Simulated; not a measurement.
# Charge states of V_B–H in BP

A B vacancy with one hydrogen atom (V_B–H) in BP (F4̄3m), in a supercell of 54 atoms. The total energies were computed with r²SCAN. Formation energies are given with chemical potentials of the pure elements. For B that is the B-rich limit. Other conditions shift all charge states alike, by an amount that depends on the compounds of H too. Each straight piece belongs to one charge state, whose charge is the slope; dots mark the transition levels.

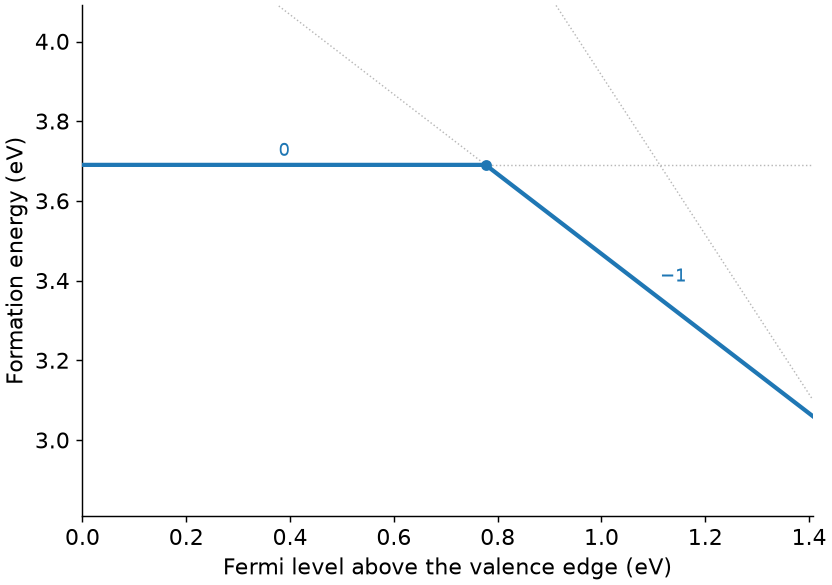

**Which charge state is the lowest with the Fermi level 1.1 eV above the valence edge, and what does the defect cost there?** −1, at 3.37 eV.

**Where is the level ε(0/−1)?** 0.78 eV above the valence edge, which is 0.63 eV below the conduction edge.

Charge states from +1 to −2 were run. In charge state +1 carriers would sit in a band of the host, so it is left out. The corrections for finite cell size reach 1.19 eV. The gap is 1.41 eV in r²SCAN, as a rule still less than the measured one. The chemical potential of H is that of the pure element; where a compound with the host's elements holds it more firmly, the true limit is lower, which raises all these energies alike and leaves the levels alone.

Measured cost of this study's runs, whether or not they are used above, all on 4 threads of Arm Neoverse V1, shared host:

| run | level | formula | atoms | charge | k-mesh | cutoff | runs | wall time |
| --- | --- | --- | --- | --- | --- | --- | --- | --- |
| relaxation of atoms | r2SCAN | B26P27H | 54 | -2 to 0 | 2×2×2 | 500 eV | 2 | 3.6 to 12 min each |
| relaxation of atoms | r2SCAN, spin-polarised | B26P27H | 54 | -2 to +1 | 2×2×2 | 500 eV | 4 | 6.9 to 12 min each |
| relaxation of atoms | r2SCAN | BP | 2 | 0 | 6×6×6 | 500 eV | 1 | 1.2 s |
| SCF, from a saved state | r2SCAN | B26P27H | 54 | -2 to 0 | 2×2×2 | 500 eV | 6 | 24 s to 9.8 min each |
| SCF and fields at the nuclei, from a saved state | r2SCAN, spin-polarised | B26P27H | 54 | -2 to +1 | 2×2×2 | 500 eV | 4 | 56 to 63 s each |
| SCF and bands | r2SCAN | BP | 2 | 0 | 6×6×6 | 500 eV | 1 | 2 s |
| place-levels (post-processing) | r2SCAN | B26P27H | 54 | 0 | – | – | 1 | 0.62 s |

Each time is that of one step. Some steps read the files of earlier runs, which need not all be listed here.
